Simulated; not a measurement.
# NiH2O2: parallel and opposed starts, part 2 of 2

Aim: find out whether NiH2O2 carries moments, and which collinear order costs least.

Plane-wave spin-polarised DFT; first run at PBEsol with U = 6 eV on Ni d; each input names its own settings.

So far. Step 2 (Run 1 (ferro +)): The run ends ferromagnetic, with moments up to 1.70 μB. Step 3 (Start 2: antiferro q=(0,1/2,1/2) +−): The run ends antiferromagnetic, with moments up to 1.70 μB, 0.537 meV an atom below the first run in free energy.

**4. Start 3: antiferro q=(0,0,1/2) +−**

Level of this step: PBEsol with U = 6 eV on Ni d; plane-wave spin-polarised DFT, collinear, default PAW files, self-consistent single point.

A self-consistent run from these starting moments shows which magnetic state they lead to.

The shells start from the occupation matrices of the lowest run so far, in the hope that the orders share one orbital state.

This order needs a doubled cell of 10 atoms.

This run holds the same structure in another cell (b 6.254 → 3.127 Å, c 5.567 → 9.212 Å, α 55.8 → 90.0°, β 106.3 → 90.0°).

Contents of input.yaml:

```yaml
crystal:
  lattice:
    - [3.1268, 0.0, 0.0]
    - [-1.5634, 2.7078882326, 0.0]
    - [0.0, 0.0, 9.212]
  atoms:
    - { symbol: Ni, position: [0.0, 0.0, 0.0], spin: 2.0 }
    - { symbol: Ni, position: [0.0, 0.0, 0.5], spin: -2.0 }
    - { symbol: H, position: [0.3333333333, 0.6666666667, 0.22685] }
    - { symbol: H, position: [0.3333333333, 0.6666666667, 0.72685] }
    - { symbol: H, position: [0.6666666667, 0.3333333333, 0.27315] }
    - { symbol: H, position: [0.6666666667, 0.3333333333, 0.77315] }
    - { symbol: O, position: [0.3333333333, 0.6666666667, 0.10765] }
    - { symbol: O, position: [0.3333333333, 0.6666666667, 0.60765] }
    - { symbol: O, position: [0.6666666667, 0.3333333333, 0.39235] }
    - { symbol: O, position: [0.6666666667, 0.3333333333, 0.89235] }
magnetization:
  spin_polarized: true
kpoints:
  mp_grid: { grid: [8, 8, 3] }
hamiltonian:
  xc: pbesol
  hubbard:
    occupation_matrices:
      a0_more:
        matrix:
          - [0.9969, 0.0, 0.0, 0.0, 0.0]
          - [0.0, 0.9976, 0.0, 0.0, -0.0008]
          - [0.0, 0.0, 0.9975, -0.0009, 0.0]
          - [0.0, 0.0, -0.0009, 0.9963, 0.0]
          - [0.0, -0.0008, 0.0, 0.0, 0.9965]
      a0_less:
        matrix:
          - [0.9946, 0.0, -0.0011, -0.0007, 0.0]
          - [0.0, 0.4638, 0.0, 0.0, -0.4063]
          - [-0.0011, 0.0, 0.4684, -0.406, 0.0]
          - [-0.0007, 0.0, -0.406, 0.6838, 0.0]
          - [0.0, -0.4063, 0.0, 0.0, 0.6863]
    sites:
      - { site: 0, l: d, u_eff: 6.0, starting_ns: [{ spin: up, occupation_matrix: a0_more }, { spin: down, occupation_matrix: a0_less }] }
      - { site: 1, l: d, u_eff: 6.0, starting_ns: [{ spin: up, occupation_matrix: a0_less }, { spin: down, occupation_matrix: a0_more }] }
    projectors: ortho-atomic
scf:
  occupations: { method: fermi_dirac, width: 0.1 }
  lower_state_search: "off"
checkpoint:
  write: ground.run
  compress: false
  write_wavefunctions: false
  write_every: 100000
```

Command:

```console
$ dft run input.yaml --threads 8 --pin off --max-ram 15360MiB --backend cpu --events-out ev --progress --plain --runs-dir out
```

Numbers of over 12 decimals in the logs are rounded to 6 here.

The program printed:

```text
[...]
Free energy (F): -13911.063031 eV
[...]
Internal energy: -13911.063030 eV  (E = F + TS)
E sigma→0 (E₀):  -13911.063030 eV
Entropy (-TS):   -0.000001 eV (-0.000 meV/atom)
Fermi energy:    7.832562 eV
[...]
--- Specified on-site occupations, and those of the state reported ---
  electrons in the specified blocks: 16.5634 specified, 16.5643 found
[...]
Occupation matrices written to <dir>
[key lines of the parts left out:]
SCF converged after 15 iterations
Magnetization: 0.0000 μB (32.0000 up, 32.0000 down)
```

It took 2.8 s on 8 threads of Arm Neoverse V1, shared host; peak memory 0.67 GiB.

Site moment by atom:

```tsv
atom	site moment (μB)
Ni1	1.70
Ni2	-1.70
H3	0.00
H4	0.00
H5	0.00
H6	0.00
O7	0.06
O8	-0.06
O9	-0.06
O10	0.06
```

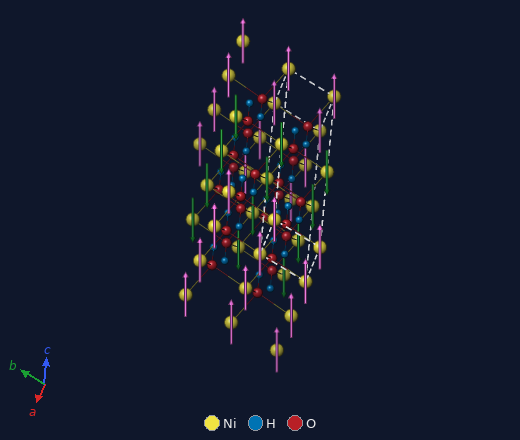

Site moment as arrows, the longest 1.70 μB. Up and down stand for the sign. Arrows give size and sign along the axis of quantisation, drawn up and down the page. The two directions have two colours. Bonds to atoms that aren't drawn are left out. 3×2×1 cells are drawn. Some periodic images of atoms are drawn too.

The run ends antiferromagnetic, with moments up to 1.70 μB, 0.418 meV an atom below the first run in free energy.

**5. Start 4: antiferro q=(0,1/2,0) +−**

A self-consistent run from these starting moments shows which magnetic state they lead to.

The shells start from the occupation matrices of the lowest run so far, in the hope that the orders share one orbital state.

The cell is doubled to 10 atoms to hold this order.

This run holds the same structure in another cell (b 3.127 → 6.254 Å, c 9.212 → 4.606 Å).

input.yaml, the sections that differ from step 4:

```yaml
crystal:
  lattice:
    - [3.1268, 0.0, 0.0]
    - [-3.1268, 5.4157764652, 0.0]
    - [0.0, 0.0, 4.606]
  atoms:
    - { symbol: Ni, position: [0.0, 0.0, 0.0], spin: 2.0 }
    - { symbol: Ni, position: [0.0, 0.5, 0.0], spin: -2.0 }
    - { symbol: H, position: [0.3333333333, 0.3333333334, 0.4537] }
    - { symbol: H, position: [0.3333333333, 0.8333333333, 0.4537] }
    - { symbol: H, position: [0.6666666667, 0.1666666666, 0.5463] }
    - { symbol: H, position: [0.6666666667, 0.6666666666, 0.5463] }
    - { symbol: O, position: [0.3333333333, 0.3333333334, 0.2153] }
    - { symbol: O, position: [0.3333333333, 0.8333333333, 0.2153] }
    - { symbol: O, position: [0.6666666667, 0.1666666666, 0.7847] }
    - { symbol: O, position: [0.6666666667, 0.6666666666, 0.7847] }
kpoints:
  mp_grid: { grid: [8, 4, 6] }
# magnetization, hamiltonian, scf, checkpoint: as in step 4
```

The program printed:

```text
[...]
Crystal: 10 atoms, lattice volume = 77.998 Å³
Basis set: ecut = 420 eV, 1527 PW (Γ)
Bands: 44, of which v1, the nominal top of the filled ones, is band 32 counted from 1 (31 counted from 0)
Symmetry: 4 space group operations
[...]
k-points: 66 of 192
[...]
Starting moments: Σ|m| = 4 μB on 2 of 10 sites
[...]
Free energy (F): -13911.065571 eV
[...]
Internal energy: -13911.065570 eV  (E = F + TS)
E sigma→0 (E₀):  -13911.065571 eV
Entropy (-TS):   -0.000001 eV (-0.000 meV/atom)
Fermi energy:    7.820032 eV
[...]
--- Specified on-site occupations, and those of the state reported ---
  electrons in the specified blocks: 16.5634 specified, 16.5655 found
[...]
Occupation matrices written to <dir>
[key lines of the parts left out:]
SCF converged after 14 iterations
Magnetization: 0.0000 μB (32.0000 up, 32.0000 down)
```

It took 5.1 s on 8 threads; peak memory 0.74 GiB.

The run ends antiferromagnetic, with moments up to 1.70 μB, 0.672 meV an atom below the first run in free energy.

**6. Run 5 (antiferro q=(0,1/2,1/2) +−)**

The same order again, its shells started from the orbital state of the lowest run.

Contents of input.yaml:

```yaml
crystal:
  lattice:
    - [3.1268, 0.0, 0.0]
    - [-3.1268, 5.4157764652, 0.0]
    - [-1.5634, 2.7078882326, 4.606]
  atoms:
    - { symbol: Ni, position: [0.0, 0.0, 0.0], spin: 2.0 }
    - { symbol: Ni, position: [0.0, 0.5, 0.0], spin: -2.0 }
    - { symbol: H, position: [0.3333333333, 0.1064833333, 0.4537] }
    - { symbol: H, position: [0.3333333333, 0.6064833333, 0.4537] }
    - { symbol: H, position: [0.6666666667, 0.8935166666, 0.5463] }
    - { symbol: H, position: [0.6666666667, 0.3935166666, 0.5463] }
    - { symbol: O, position: [0.3333333333, 0.2256833334, 0.2153] }
    - { symbol: O, position: [0.3333333333, 0.7256833333, 0.2153] }
    - { symbol: O, position: [0.6666666667, 0.7743166666, 0.7847] }
    - { symbol: O, position: [0.6666666667, 0.2743166666, 0.7847] }
magnetization:
  spin_polarized: true
kpoints:
  mp_grid: { grid: [10, 5, 10] }
hamiltonian:
  xc: pbesol
  hubbard:
    occupation_matrices:
      a0_more:
        matrix:
          - [0.9969, 0.0, 0.0, 0.0, 0.0]
          - [0.0, 0.9976, 0.0, 0.0, -0.0008]
          - [0.0, 0.0, 0.9976, -0.0009, 0.0]
          - [0.0, 0.0, -0.0009, 0.9963, 0.0]
          - [0.0, -0.0008, 0.0, 0.0, 0.9964]
      a0_less:
        matrix:
          - [0.9946, 0.0, -0.0005, -0.0003, 0.0]
          - [0.0, 0.4647, 0.0, 0.0, -0.4063]
          - [-0.0005, 0.0, 0.468, -0.406, 0.0]
          - [-0.0003, 0.0, -0.406, 0.6841, 0.0]
          - [0.0, -0.4063, 0.0, 0.0, 0.6858]
    sites:
      - { site: 0, l: d, u_eff: 6.0, starting_ns: [{ spin: up, occupation_matrix: a0_more }, { spin: down, occupation_matrix: a0_less }] }
      - { site: 1, l: d, u_eff: 6.0, starting_ns: [{ spin: up, occupation_matrix: a0_less }, { spin: down, occupation_matrix: a0_more }] }
    projectors: ortho-atomic
scf:
  occupations: { method: fermi_dirac, width: 0.1 }
  lower_state_search: "off"
checkpoint:
  write: ground.run
  compress: false
  write_wavefunctions: false
  write_every: 100000
```

The program printed:

```text
[...]
Crystal: 10 atoms, lattice volume = 77.998 Å³
Basis set: ecut = 420 eV, 1531 PW (Γ)
Bands: 44, of which v1, the nominal top of the filled ones, is band 32 counted from 1 (31 counted from 0)
Symmetry: 4 space group operations
[...]
k-points: 141 of 500
[...]
Starting moments: Σ|m| = 4 μB on 2 of 10 sites
[...]
Free energy (F): -13911.064216 eV
[...]
Internal energy: -13911.064216 eV  (E = F + TS)
E sigma→0 (E₀):  -13911.064216 eV
Entropy (-TS):   -0.000001 eV (-0.000 meV/atom)
Fermi energy:    7.855787 eV
[...]
--- Specified on-site occupations, and those of the state reported ---
  electrons in the specified blocks: 16.5640 specified, 16.5651 found
[...]
Occupation matrices written to <dir>
[key lines of the parts left out:]
SCF converged after 15 iterations
Magnetization: -0.0000 μB (32.0000 up, 32.0000 down)
```

Run time: 13 s. Hardware: 8 threads; peak memory 1.1 GiB; 95 s of CPU time.

The run ends antiferromagnetic, with moments up to 1.70 μB, 0.537 meV an atom below the first run in free energy.

It ends on the same state as the earlier run of this order.

**7. Run 6 (antiferro q=(0,0,1/2) +−)**

The same order again, its shells started from the orbital state of the lowest run.

input.yaml, the sections that differ from step 6:

```yaml
crystal:
  lattice:
    - [3.1268, 0.0, 0.0]
    - [-1.5634, 2.7078882326, 0.0]
    - [0.0, 0.0, 9.212]
  atoms:
    - { symbol: Ni, position: [0.0, 0.0, 0.0], spin: 2.0 }
    - { symbol: Ni, position: [0.0, 0.0, 0.5], spin: -2.0 }
    - { symbol: H, position: [0.3333333333, 0.6666666667, 0.22685] }
    - { symbol: H, position: [0.3333333333, 0.6666666667, 0.72685] }
    - { symbol: H, position: [0.6666666667, 0.3333333333, 0.27315] }
    - { symbol: H, position: [0.6666666667, 0.3333333333, 0.77315] }
    - { symbol: O, position: [0.3333333333, 0.6666666667, 0.10765] }
    - { symbol: O, position: [0.3333333333, 0.6666666667, 0.60765] }
    - { symbol: O, position: [0.6666666667, 0.3333333333, 0.39235] }
    - { symbol: O, position: [0.6666666667, 0.3333333333, 0.89235] }
kpoints:
  mp_grid: { grid: [8, 8, 3] }
# magnetization, hamiltonian, scf, checkpoint: as in step 6
```

The program printed:

```text
[...]
Crystal: 10 atoms, lattice volume = 77.998 Å³
Basis set: ecut = 420 eV, 1531 PW (Γ)
Bands: 44, of which v1, the nominal top of the filled ones, is band 32 counted from 1 (31 counted from 0)
Symmetry: 4 space group operations
k-points: 57 of 192
[...]
Starting moments: Σ|m| = 4 μB on 2 of 10 sites
[...]
Free energy (F): -13911.063031 eV
[...]
Internal energy: -13911.063030 eV  (E = F + TS)
E sigma→0 (E₀):  -13911.063031 eV
Entropy (-TS):   -0.000001 eV (-0.000 meV/atom)
Fermi energy:    7.832552 eV
[...]
--- Specified on-site occupations, and those of the state reported ---
  electrons in the specified blocks: 16.5640 specified, 16.5643 found
[...]
Occupation matrices written to <dir>
[key lines of the parts left out:]
SCF converged after 15 iterations
Magnetization: 0.0000 μB (32.0000 up, 32.0000 down)
```

It took 2.8 s on 8 threads; peak memory 0.67 GiB; 19 s of CPU time.

The run ends antiferromagnetic, with moments up to 1.70 μB, 0.418 meV an atom below the first run in free energy.

It ends on the same state as the earlier run of this order.

**8. Run 7 (ferro +)**

An open shell under U can end in several orbital states, so this order is run again from the occupation matrices of the lowest run so far.

Contents of input.yaml:

```yaml
crystal:
  lattice:
    - [3.1268, 0.0, 0.0]
    - [-1.5634, 2.7078882326, 0.0]
    - [0.0, 0.0, 4.606]
  atoms:
    - { symbol: Ni, position: [0.0, 0.0, 0.0], spin: 2.0 }
    - { symbol: H, position: [0.3333333333, 0.6666666667, 0.4537] }
    - { symbol: H, position: [0.6666666667, 0.3333333333, 0.5463] }
    - { symbol: O, position: [0.3333333333, 0.6666666667, 0.2153] }
    - { symbol: O, position: [0.6666666667, 0.3333333333, 0.7847] }
magnetization:
  spin_polarized: true
kpoints:
  mp_grid: { grid: [8, 8, 6] }
hamiltonian:
  xc: pbesol
  hubbard:
    occupation_matrices:
      a0_more:
        matrix:
          - [0.9969, 0.0, 0.0, 0.0, 0.0]
          - [0.0, 0.9976, 0.0, 0.0, -0.0008]
          - [0.0, 0.0, 0.9976, -0.0009, 0.0]
          - [0.0, 0.0, -0.0009, 0.9963, 0.0]
          - [0.0, -0.0008, 0.0, 0.0, 0.9964]
      a0_less:
        matrix:
          - [0.9946, 0.0, -0.0005, -0.0003, 0.0]
          - [0.0, 0.4647, 0.0, 0.0, -0.4063]
          - [-0.0005, 0.0, 0.468, -0.406, 0.0]
          - [-0.0003, 0.0, -0.406, 0.6841, 0.0]
          - [0.0, -0.4063, 0.0, 0.0, 0.6858]
    sites:
      - { site: 0, l: d, u_eff: 6.0, starting_ns: [{ spin: up, occupation_matrix: a0_more }, { spin: down, occupation_matrix: a0_less }] }
    projectors: ortho-atomic
scf:
  occupations: { method: fermi_dirac, width: 0.1 }
  lower_state_search: "off"
checkpoint:
  write: ground.run
  compress: false
  write_wavefunctions: false
  write_every: 100000
```

The program printed:

```text
[...]
Crystal: 5 atoms, lattice volume = 38.999 Å³
Basis set: ecut = 420 eV, 759 PW (Γ)
Bands: 22, of which v1, the nominal top of the filled ones, is band 16 counted from 1 (15 counted from 0)
Symmetry: 4 space group operations
k-points: 114 of 384
[...]
Starting moments: Σ|m| = 2 μB on 1 of 5 sites
[...]
Free energy (F): -6955.529423 eV
[...]
Internal energy: -6955.529422 eV  (E = F + TS)
E sigma→0 (E₀):  -6955.529423 eV
Entropy (-TS):   -0.000001 eV (-0.000 meV/atom)
Fermi energy:    7.832071 eV
[...]
--- Specified on-site occupations, and those of the state reported ---
  electrons in the specified blocks: 8.2820 specified, 8.2815 found
[...]
Occupation matrices written to <dir>
[key lines of the parts left out:]
SCF converged after 15 iterations
Magnetization: 2.0000 μB (17.0000 up, 15.0000 down)
```

It took 2.3 s on 8 threads; peak memory 0.47 GiB.

The run ends ferromagnetic, with moments up to 1.70 μB.

It ends on the same state as the earlier run of this order.

**9. Ranking**

Lowest of the starts tried; no proof of the ground state. Ranking, by row:

```tsv
typed order	final state	order kept	energy over the lowest (meV an atom)	energy (meV a magnetic atom)	largest moment (μB)	net moment (μB a cell)	atoms
antiferro q=(0,1/2,0) +-	antiferromagnetic	yes	0	0	1.696	0	10
antiferro q=(0,1/2,1/2) +-	antiferromagnetic	yes	0.135	0.677	1.696	0	10
antiferro q=(0,0,1/2) +-	antiferromagnetic	yes	0.254	1.27	1.698	0	10
ferro +	ferromagnetic	yes	0.672	3.362	1.7	2	5
```

**10. Check by the couplings**

Couplings from a run on the lowest state (constrained moments), the nearest shells, then any above a tenth of the largest J:

```tsv
pair	distance (Å)	mean J (meV)	range within the shell (meV)
Ni–Ni	3.13	-0.346	0.21
Ni–Ni	4.61	0.00349	0
Ni–Ni	5.42	0.0191	0
Ni–Ni	5.57	-0.00930	0
Ni–Ni	6.25	-0.256	0.011
Ni–Ni	7.11	-0.0791	0.15
Ni–Ni	7.77	-0.00106	0
Ni–Ni	8.27	-2.1e-4	0
```

With E = −Σ J e·e over ordered pairs, summed pair by pair out to 11.27 Å, the orders cost (meV a magnetic atom):

```tsv
typed order	self-consistent	from the couplings
antiferro q=(0,1/2,0) +-	0.0	0.0
antiferro q=(0,1/2,1/2) +-	0.7	0.7
antiferro q=(0,0,1/2) +-	1.3	2.5
ferro +	3.4	4.7
```

**11. Summary of results**

```
lowest state found                : antiferromagnetic (typed antiferro q=(0,1/2,0) +−)
largest site moment in that state : 1.70 μB
net moment a cell in that state   : 0 μB
next state                        : antiferromagnetic, 0.677 meV a magnetic atom higher
```

What this shows: Of the runs that finished, the antiferromagnetic state from the start «antiferro q=(0,1/2,0) +−» lies lowest, with moments up to 1.70 μB, 0.68 meV a magnetic atom below the next, another antiferromagnetic state. The two lowest states lie so close that the mesh, the functional or spin–orbit coupling could swap them. The moments on Ni change by no more than 1 % between the orders, so they keep their size. A coupling run on the lowest state with moments reads a negative rotation (-5.1 meV a cell at q = (0.30, -0.40, -0.50) of its cell, a point of a coarse mesh), so another order, collinear or not, may lie lower; for orders in the ranking the self-consistent energies outweigh this reading. The couplings rank the orders as the self-consistent runs do; the largest miss is 1.29 meV, on an order at 3.36 meV.

**Limits.** The k meshes of the cells are not all equivalent, which blurs small differences. Only 4 distinct collinear end states were compared; further patterns, canted and longer-period orders are not in the ranking. The cell is a database entry; whether it is the phase that this substance takes at low temperature was not checked, so the results belong to this structure alone. The program's own search for lower states was off in the run that this rests on.

[Logs and program files are shortened in this print: banners, set-up blocks, solver, clock and traceback lines can be left out without a mark of their own.]

[Logs are printed without paths, hosts, clocks, repeated set-up lines and the standing remarks that a program may print on its own settings, such as how far it seeks lower states.]

[Hosts, paths, dates, database ids (printed as entryN), source tags and the programs' standing remarks are cut or masked in the printed files.]

[Where a cell is said to come from a database of computed structures, the database is the Materials Project.]
